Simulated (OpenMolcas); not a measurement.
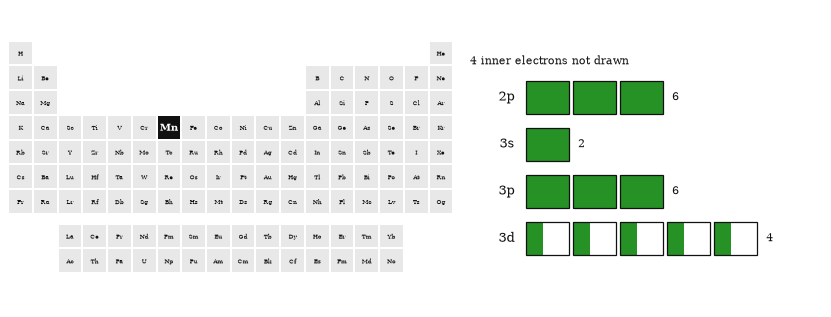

Left, the place of manganese in the periodic table; right, the outer shells of the leading configuration of the lowest level: a box for each of the 2l + 1 orbitals, shaded by the share of the shell that is filled, with the electron count at the right.

Mn³⁺: multiconfigurational calculation (part 1 of 2)

- system: Mn³⁺, among 5 point charges of −2.5 e at 1.93 Å, trigonal bipyramid (D3h), axial distortion 1.07, whose field is part of the energies.
- method: state-averaged CASSCF, active space 4 electrons in the shell 3d, basis ANO-RCC-VTZP, DKH2 scalar Hamiltonian, spin-orbit coupling by RASSI with atomic mean-field integrals (OpenMolcas)

### Summary

```tsv
quantity	value
outcome	converged
energy of the lowest spin-free term	−1165.44230 hartree
energy of the lowest spin-orbit level	−1165.44259 hartree
largest spread among components of a term	0.0 cm⁻¹
hardware	1 CPU thread, shared host
wall time	42 s
```

### Notes

Without dynamic correlation the splittings between terms come out too large, often by 20 to 50 %. Caveats: point charges lack covalency, field too small at true ligand charges; small active space favours high spin, ground spin may be wrong.

### Input file
```
&GATEWAY
Coord
1

Mn 0.0 0.0 0.0
Basis=ANO-RCC-VTZP
Group=NoSym
NoMove
AngMom=0.0 0.0 0.0
AMFI
XField
5 Angstrom 0
1.930000 0.000000 0.000000 -2.500000
-0.965000 1.671429 0.000000 -2.500000
-0.965000 -1.671429 0.000000 -2.500000
0.000000 0.000000 2.065100 -2.500000
0.000000 0.000000 -2.065100 -2.500000
&SEWARD
&RASSCF
FileOrb=start.orb
Symmetry=1
Spin=5
nActEl=4 0 0
Inactive=9
Ras2=5
CIRoot=5 5 1
SDav=5
CIMx=300
Iter=120 100
PrWF=0.3
OrbListing=Nothing
MaxOrb=0
>>> COPY $Project.JobIph JOB001
&RASSCF
FileOrb=start.orb
Symmetry=1
Spin=3
nActEl=4 0 0
Inactive=9
Ras2=5
CIRoot=45 45 1
SDav=45
CIMx=300
Iter=120 100
PrWF=0.3
OrbListing=Nothing
MaxOrb=0
>>> COPY $Project.JobIph JOB002
&RASSCF
FileOrb=start.orb
Symmetry=1
Spin=1
nActEl=4 0 0
Inactive=9
Ras2=5
CIRoot=50 50 1
SDav=50
CIMx=300
Iter=120 100
PrWF=0.3
OrbListing=Nothing
MaxOrb=0
>>> COPY $Project.JobIph JOB003
&RASSI
NrOfJobIphs=3 5 45 50
1 2 3 4 5
1 2 3 4 5 6 7 8 9 10 11 12 13 14 15 16 17 18 19 20 21 22 23 24 25 26 27
28 29 30 31 32 33 34 35 36 37 38 39 40 41 42 43 44 45
1 2 3 4 5 6 7 8 9 10 11 12 13 14 15 16 17 18 19 20 21 22 23 24 25 26 27
28 29 30 31 32 33 34 35 36 37 38 39 40 41 42 43 44 45 46 47 48 49 50
IphNames
JOB001
JOB002
JOB003
EJob
SpinOrbit
DIPRint=1.0
SOCoupling=1000.0
Subsets=2
Property=9
'ANGMOM' 1 'ANGMOM' 2 'ANGMOM' 3 'MLTPL  1' 1 'MLTPL  1' 2 'MLTPL  1' 3
'AMFI' 1 'AMFI' 2 'AMFI' 3
SOProperty=3
'ANGMOM' 1 'ANGMOM' 2 'ANGMOM' 3
```

The file start.orb holds starting orbitals from an earlier step. A driver script formed the levels outside the program, from RASSI's spin-orbit matrix and the active-space energies, averaged over the components of each term or state.

Launched with:
```bash
OMP_NUM_THREADS=1 MOLCAS_MEM=1689 MOLCAS_PROJECT=a pymolcas a.inp > a.log  # once for each step of the input, in one work folder
```

### Log (extracts)
```
--- SEWARD ---
Basis set label: MN.ANO-RCC...6S5P3D2F1G.

      Electronic valence basis set:
      ------------------
      Associated Effective Charge  25.000000 au
      Associated Actual Charge     25.000000 au
      Nuclear Model: Point charge

      Shell  nPrim  nBasis  Cartesian Spherical Contaminant
         s      21       6        X
         p      15       5        X
         d      10       3                 X
         f       6       2                 X
         g       4       1                 X
                  Relativistic Douglas-Kroll-Hess integrals:
                    - DKH order of Hamiltonian: 2
                    - DKH order of Properties : 0
                  Atomic mean-field integrals
--- RASSCF ---
Wave function specifications:
      -----------------------------

      Number of closed shell electrons          18
      Number of electrons in active shells       4
      Max number of holes in RAS1 space          0
      Max nr of electrons in RAS3 space          0
      Number of inactive orbitals                9
      Number of active orbitals                  5
      Number of secondary orbitals              45
      Spin quantum number                      2.0
      State symmetry                             1
Orbital specifications:
      -----------------------

      Symmetry species                           1
                                                 a
      Frozen orbitals                            0
      Inactive orbitals                          9
      Active orbitals                            5
      RAS1 orbitals                              0
      RAS2 orbitals                              5
      RAS3 orbitals                              0
      Secondary orbitals                        45
      Deleted orbitals                           0
      Number of basis functions                 59
      Number of CSFs                             5
      Number of root(s) required                 5
      Iter CI   SX   CI       RASSCF       Energy    max ROT     max BLB   max BLB  Level Ln srch  Step   QN
          iter iter root      energy       change     param      element    value   shift minimum  type update
 Nr of preliminary CI iterations:   1
      Total energies have been shifted. Add                -1000.00 au
        1   1   14    0  -165.24188702    0.00E+00  -1.77E-01*   9  23 1 -3.36E-01*  0.17   0.00    SX    NO
        2   1   15    0  -165.40824833   -1.66E-01* -2.84E-02    7  21 1  2.01E-01*  0.42   0.00    SX    NO
        3   1   13    0  -165.42690347   -1.87E-02* -1.60E-02    9  23 1 -5.87E-02*  0.32   0.00    SX    NO
        4   1   13    0  -165.42921447   -2.31E-03* -6.09E-03    7  21 1  2.72E-02*  0.36   0.00    SX    NO
        5   1   13    0  -165.42960269   -3.88E-04* -1.77E-03    9  23 1 -1.02E-02*  0.35   0.72    QN   YES
        6   1    9    0  -165.42967533   -7.26E-05* -1.17E-04    8  10 1 -2.27E-04*  0.35   1.01    QN   YES
        7   1    8    0  -165.42967547   -1.46E-07* -5.11E-05    8  10 1 -8.83E-05   0.35   1.44    LS   YES
        8   1    7    0  -165.42967549   -1.50E-08*  1.56E-05    8  22 1  3.20E-05   0.35   1.00    QN   YES
        9   1    6    0  -165.42967549   -2.16E-09   6.22E-06    8  10 1 -8.21E-06   0.35   1.13    QN   YES
      Convergence after  9 iterations
       10   1    6    0  -165.42967549   -1.05E-10   6.22E-06    9  23 1 -1.86E-06   0.35   1.13    QN   YES
      Natural orbitals and occupation numbers for root  1
      sym 1:   1.000000   1.000000   0.000000   1.000000   1.000000
      Natural orbitals and occupation numbers for root  2
      sym 1:  -0.000000   1.000000   1.000000   1.000000   1.000000
      Natural orbitals and occupation numbers for root  3
      sym 1:   1.000000   1.000000   1.000000   1.000000   0.000000
::    RASSCF root number  1 Total energy:  -1165.44229630
::    RASSCF root number  2 Total energy:  -1165.42802434
::    RASSCF root number  3 Total energy:  -1165.42802434
::    RASSCF root number  4 Total energy:  -1165.42501624
::    RASSCF root number  5 Total energy:  -1165.42501624
--- RASSCF ---
Wave function specifications:
      -----------------------------

      Number of closed shell electrons          18
      Number of electrons in active shells       4
      Max number of holes in RAS1 space          0
      Max nr of electrons in RAS3 space          0
      Number of inactive orbitals                9
      Number of active orbitals                  5
      Number of secondary orbitals              45
      Spin quantum number                      1.0
      State symmetry                             1
Orbital specifications:
      -----------------------

      Symmetry species                           1
                                                 a
      Frozen orbitals                            0
      Inactive orbitals                          9
      Active orbitals                            5
      RAS1 orbitals                              0
      RAS2 orbitals                              5
      RAS3 orbitals                              0
      Secondary orbitals                        45
      Deleted orbitals                           0
      Number of basis functions                 59
      Number of CSFs                            45
      Number of root(s) required                45
      Iter CI   SX   CI       RASSCF       Energy    max ROT     max BLB   max BLB  Level Ln srch  Step   QN
          iter iter root      energy       change     param      element    value   shift minimum  type update
 Nr of preliminary CI iterations:   1
      Total energies have been shifted. Add                -1000.00 au
        1   1   13    0  -165.26627171    0.00E+00  -1.57E-02   13  30 1 -1.70E-02*  0.34   0.00    SX    NO
        2   1   13    0  -165.26739308   -1.12E-03*  1.45E-03    7  21 1 -1.61E-02*  0.32   0.00    SX    NO
        3   1   12    0  -165.26748831   -9.52E-05*  1.37E-03    9  23 1  2.94E-03*  0.33   0.00    SX    NO
        4   1   10    0  -165.26750131   -1.30E-05*  3.89E-04    8  22 1 -2.20E-03*  0.32   0.00    SX    NO
        5   1   10    0  -165.26750339   -2.08E-06*  1.48E-04    8  22 1  6.98E-04*  0.33   0.71    QN   YES
        6   1    6    0  -165.26750382   -4.34E-07*  1.41E-05    9  23 1 -3.04E-05   0.33   1.02    QN   YES
        7   1    5    0  -165.26750382   -2.71E-09   4.87E-06    9  23 1 -1.06E-05   0.33   1.30    QN   YES
      Convergence after  7 iterations
        8   1    5    0  -165.26750382   -1.78E-10   4.87E-06    8  27 1 -4.34E-07   0.33   1.30    QN   YES
      Natural orbitals and occupation numbers for root  1
      sym 1:   0.062599   0.689252   1.279449   1.279449   0.689252
      Natural orbitals and occupation numbers for root  2
      sym 1:   0.064028   0.690301   1.277684   1.277684   0.690301
      Natural orbitals and occupation numbers for root  3
      sym 1:   0.208767   0.895606   1.001995   0.997999   0.895633
::    RASSCF root number  1 Total energy:  -1165.33556358
::    RASSCF root number  2 Total energy:  -1165.33535386
::    RASSCF root number  3 Total energy:  -1165.33241831
::    RASSCF root number  4 Total energy:  -1165.33241831
::    RASSCF root number  5 Total energy:  -1165.32634903
::    RASSCF root number  6 Total energy:  -1165.32634903
::    RASSCF root number  7 Total energy:  -1165.32630380
::    RASSCF root number  8 Total energy:  -1165.32630380
::    RASSCF root number  9 Total energy:  -1165.32242826
::    RASSCF root number 10 Total energy:  -1165.31896309
::    RASSCF root number 11 Total energy:  -1165.31896309
::    RASSCF root number 12 Total energy:  -1165.31876884
::    RASSCF root number 13 Total energy:  -1165.31182602
::    RASSCF root number 14 Total energy:  -1165.31182602
::    RASSCF root number 15 Total energy:  -1165.31073684
::    RASSCF root number 16 Total energy:  -1165.31073684
::    RASSCF root number 17 Total energy:  -1165.30536197
::    RASSCF root number 18 Total energy:  -1165.30536197
::    RASSCF root number 19 Total energy:  -1165.30435128
::    RASSCF root number 20 Total energy:  -1165.30373704
::    RASSCF root number 21 Total energy:  -1165.30364765
::    RASSCF root number 22 Total energy:  -1165.29885602
::    RASSCF root number 23 Total energy:  -1165.29885602
::    RASSCF root number 24 Total energy:  -1165.29515408
::    RASSCF root number 25 Total energy:  -1165.29515408
::    RASSCF root number 26 Total energy:  -1165.29212152
::    RASSCF root number 27 Total energy:  -1165.29212152
::    RASSCF root number 28 Total energy:  -1165.29168748
::    RASSCF root number 29 Total energy:  -1165.28557957
::    RASSCF root number 30 Total energy:  -1165.28544269
--- RASSCF ---
Wave function specifications:
      -----------------------------

      Number of closed shell electrons          18
      Number of electrons in active shells       4
      Max number of holes in RAS1 space          0
      Max nr of electrons in RAS3 space          0
      Number of inactive orbitals                9
      Number of active orbitals                  5
      Number of secondary orbitals              45
      Spin quantum number                      0.0
      State symmetry                             1
Orbital specifications:
      -----------------------

      Symmetry species                           1
                                                 a
      Frozen orbitals                            0
      Inactive orbitals                          9
      Active orbitals                            5
      RAS1 orbitals                              0
      RAS2 orbitals                              5
      RAS3 orbitals                              0
      Secondary orbitals                        45
      Deleted orbitals                           0
      Number of basis functions                 59
      Number of CSFs                            50
      Number of root(s) required                50
      Iter CI   SX   CI       RASSCF       Energy    max ROT     max BLB   max BLB  Level Ln srch  Step   QN
          iter iter root      energy       change     param      element    value   shift minimum  type update
 Nr of preliminary CI iterations:   1
      Total energies have been shifted. Add                -1000.00 au
        1   1   13    0  -165.18704583    0.00E+00   7.79E-03   13  30 1 -8.23E-03*  0.32   0.00    SX    NO
        2   1   13    0  -165.18734004   -2.94E-04* -7.45E-04    7  21 1 -8.26E-03*  0.31   0.00    SX    NO
        3   1   12    0  -165.18736574   -2.57E-05* -7.15E-04    9  23 1  1.62E-03*  0.32   0.00    SX    NO
        4   1   10    0  -165.18736939   -3.66E-06*  2.11E-04    8  22 1 -1.19E-03*  0.32   0.00    SX    NO
        5   1    9    0  -165.18737001   -6.20E-07* -7.97E-05    8  22 1  3.98E-04*  0.32   0.71    QN   YES
        6   1    7    0  -165.18737015   -1.38E-07*  8.29E-06    9  23 1 -1.57E-05   0.32   1.02    QN   YES
        7   1    5    0  -165.18737015   -7.53E-10   3.00E-06    9  23 1 -5.60E-06   0.32   1.32    QN   YES
      Convergence after  7 iterations
        8   1    5    0  -165.18737015   -5.57E-11   3.00E-06    8  22 1  2.49E-07   0.32   1.32    QN   YES
      Natural orbitals and occupation numbers for root  1
      sym 1:   1.005233   0.994129   0.001276   1.005233   0.994129
      Natural orbitals and occupation numbers for root  2
      sym 1:   1.000000   0.999996   0.000007   1.000000   0.999996
      Natural orbitals and occupation numbers for root  3
      sym 1:   1.361389   0.577701   0.121820   1.361389   0.577701
::    RASSCF root number  1 Total energy:  -1165.28404674
::    RASSCF root number  2 Total energy:  -1165.28403126
::    RASSCF root number  3 Total energy:  -1165.28298186
::    RASSCF root number  4 Total energy:  -1165.27984716
::    RASSCF root number  5 Total energy:  -1165.27984716
::    RASSCF root number  6 Total energy:  -1165.27826846
::    RASSCF root number  7 Total energy:  -1165.27817021
::    RASSCF root number  8 Total energy:  -1165.27217463
::    RASSCF root number  9 Total energy:  -1165.27217463
::    RASSCF root number 10 Total energy:  -1165.27082698
::    RASSCF root number 11 Total energy:  -1165.27082698
::    RASSCF root number 12 Total energy:  -1165.26869434
::    RASSCF root number 13 Total energy:  -1165.26869434
::    RASSCF root number 14 Total energy:  -1165.26584332
::    RASSCF root number 15 Total energy:  -1165.26584332
::    RASSCF root number 16 Total energy:  -1165.26084055
::    RASSCF root number 17 Total energy:  -1165.26055647
::    RASSCF root number 18 Total energy:  -1165.25730344
::    RASSCF root number 19 Total energy:  -1165.25612096
::    RASSCF root number 20 Total energy:  -1165.25612096
::    RASSCF root number 21 Total energy:  -1165.24458249
::    RASSCF root number 22 Total energy:  -1165.24458249
::    RASSCF root number 23 Total energy:  -1165.22904011
::    RASSCF root number 24 Total energy:  -1165.22877872
::    RASSCF root number 25 Total energy:  -1165.22574845
::    RASSCF root number 26 Total energy:  -1165.22574845
::    RASSCF root number 27 Total energy:  -1165.21317070
::    RASSCF root number 28 Total energy:  -1165.21317070
::    RASSCF root number 29 Total energy:  -1165.19464804
::    RASSCF root number 30 Total energy:  -1165.19442285
```

(Continued in part 2.)
